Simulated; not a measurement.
# Ti$_{5}$Si$_{3}$: what the fields show

Input

```
crystal:
  lattice:
    - [7.364109408, 0.0, 0.0]
    - [-3.682054704, 6.3775058236, 0.0]
    - [0.0, 0.0, 5.0922346911]
  atoms:
    - { symbol: Ti, position: [0.3333333333, 0.6666666667, 0.0] }
    - { symbol: Ti, position: [0.6666666667, 0.3333333333, 0.5] }
    - { symbol: Ti, position: [0.6666666667, 0.3333333333, 0.0] }
    - { symbol: Ti, position: [0.3333333333, 0.6666666667, 0.5] }
    - { symbol: Ti, position: [0.2507051726, 0.0, 0.25] }
    - { symbol: Ti, position: [0.2507051726, 0.2507051726, 0.75] }
    - { symbol: Ti, position: [0.0, 0.2507051726, 0.25] }
    - { symbol: Ti, position: [0.7492948274, 0.0, 0.75] }
    - { symbol: Ti, position: [0.7492948274, 0.7492948274, 0.25] }
    - { symbol: Ti, position: [0.0, 0.7492948274, 0.75] }
    - { symbol: Si, position: [0.6082865024, 0.0, 0.25] }
    - { symbol: Si, position: [0.6082865024, 0.6082865024, 0.75] }
    - { symbol: Si, position: [0.0, 0.6082865024, 0.25] }
    - { symbol: Si, position: [0.3917134976, 0.0, 0.75] }
    - { symbol: Si, position: [0.3917134976, 0.3917134976, 0.25] }
    - { symbol: Si, position: [0.0, 0.3917134976, 0.75] }
kpoints:
  mp_grid: { grid: [6, 6, 7] }
scf:
  occupations: { method: fermi_dirac, width: 0.05 }
hamiltonian:
  xc: pbe
  pseudopotentials: { kind: paw, frozen_core: stored }
output:
  forces: true
  stress: true
  populations: true
  efg: { quadrupole_moments_barn: { Ti: 0.247 } }
  write_density: true
  write_potential: true
  elf: true
  volumetric_format: npy
relax:
  f_tol: 0.02
  max_steps: 60
```

Command:

```sh
dft run input.yaml --threads 4 --pin off --max-ram 8192MiB --backend cpu --events-out ev --progress --plain --runs-dir out
```

Below, planes, directions and counts refer to the conventional cell (a = 7.36 Å, b = 7.36 Å, c = 5.09 Å, α = 90.00°, β = 90.00°, γ = 120.00°).

The fields are those of the relaxed geometry.

Space group P6₃/mcm; computed pressure about 6 GPa in this cell; computed without spin polarisation.

Method: DFT, PBE, plane-wave PAW, default files, scalar-relativistic, frozen cores.

In a PAW calculation such maps are meaningful between the atoms, not at the nuclei.

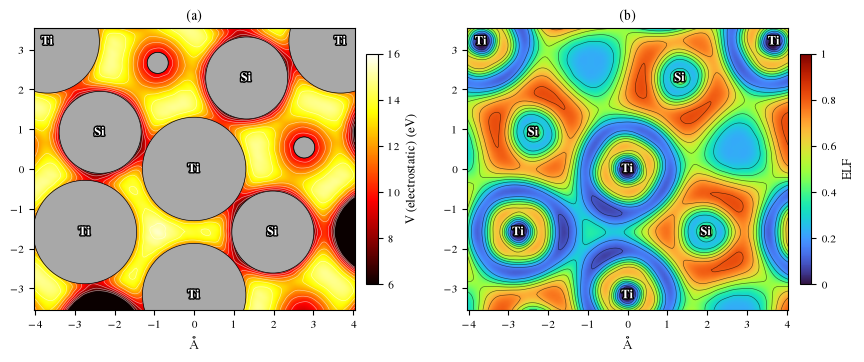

Figure 1. (a) electrostatic potential energy of an electron; (b) ELF on the (001) plane of the conventional cell. Grey discs cover the atomic cores in the potential map.

Describe what can be read from this map.

Answer. Atoms in the plane: Ti and Si.
Ti–Si (2.53 Å): the ELF peaks at about 0.70 in the valence shell of Si, 0.9 Å from its nucleus, and is about 0.35 at the midpoint.
Ti–Si (2.64 Å): the ELF peaks at about 0.70 in the valence shell of Si, 1.0 Å from its nucleus, and is about 0.40 at the midpoint.
The features right at Ti lie inside the PAW spheres, where the map follows smoothed inner orbitals and isn't to be read closely.
Outside the cores the potential energy rises away from the atoms and is highest about 1.8 Å from the nearest atoms; its zero is arbitrary.

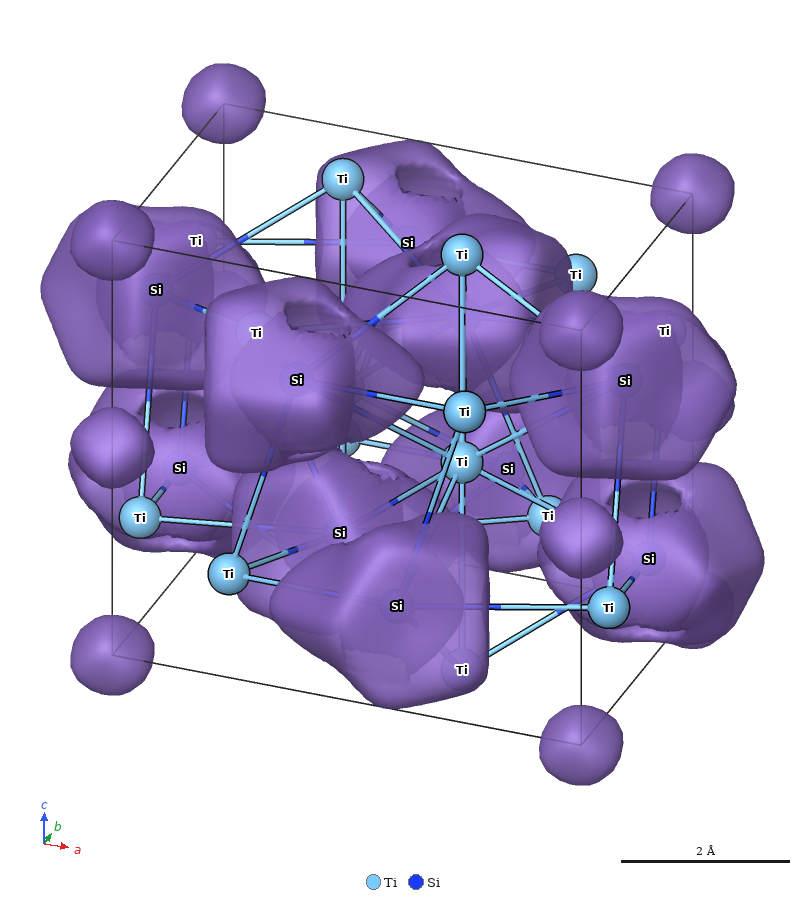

Figure 2. Isosurface of the electron localisation function at 0.65 (purple), seen slightly off an axis. Only the valence region is drawn (cores and ρ < 0.01 e/Å³ removed). Sticks mark near contacts.

Identify the bonds, lone pairs and shells in this picture.

Answer. The ELF exceeds this value in six regions wrapped around Si (the valence shell of each) and two pockets between the atoms, centred on no nucleus (multi-centre or interstitial), counted in one cell of 16 atoms. Regions shared between cells count once. Profiles from the grid: Ti–Ti (2.55 Å): the ELF is about 0.25 at the midpoint: no shared electron pair shows on this line.

Does the calculation make it a metal, or give it a gap?

Answer. It is metallic or semimetallic at this level of theory: no gap opens.

Timing: the run behind this (16 atoms in its input) took 26 s (wall time) on 4 threads of Intel Xeon 6975P-C (Granite Rapids), with a peak memory of 1.2 GiB. The host was shared, so the time is rough. The program was a development build.
